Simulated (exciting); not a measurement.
Two BSE runs for the Mg K edge of Mg3ZnO4, space group R-3m. Run A: exciting, all-electron LAPW+lo, LDA, exchange and screened direct term (singlet BSE), 3×3×3 shifted k points, 28 conduction bands, |G+q| up to 3 bohr⁻¹, full RPA screening with nempty = 55, Lorentzian half width 0.45 eV. Run B has a fault in its input.

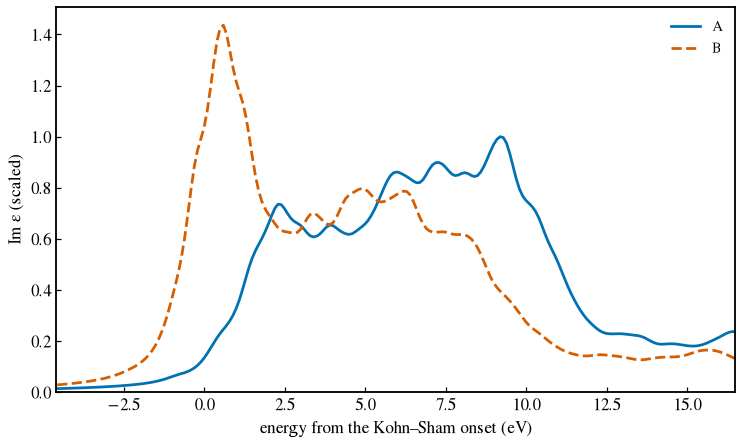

Energy from the Kohn–Sham onset, core level to the lowest empty state found on the meshes used; one zero for both, scaled to A's maximum.

Q: What most likely went wrong in run B?

Far too few empty states in the screening (empty states in the screening from 55 to 3). The spectrum differs from run A by 66 % r.m.s. Moving the earlier curve by -2.1 eV leaves 35 %. The highest maximum lies at 0.6 eV (1.44), against 9.2 eV (1.00). The first bright state moves from -0.87 to -0.93 eV. Too few states underscreen, so the attraction is too strong. Other settings could leave a like mark; this is the change that was made.

Wall times of the underlying runs (exciting, LDA, LAPW, Mg3ZnO4, 8 atoms, k-mesh 3×3×3), all on 4 MPI ranks of Intel Xeon at 2.70GHz, shared host:

| run | empty bands | wall time |
| --- | --- | --- |
| SCF | – | 2.4 min |
| core-level BSE, from stored matrix elements | 28 | 15 min |
| core-level BSE, from stored matrix elements (altered settings) | 28 | 9.4 min |

Each time is that of one step. Some steps read the files of earlier runs, which need not all be listed here.

[Hosts, paths, dates, database ids (printed as entryN), source tags and the programs' standing remarks are cut or masked in the printed files.]
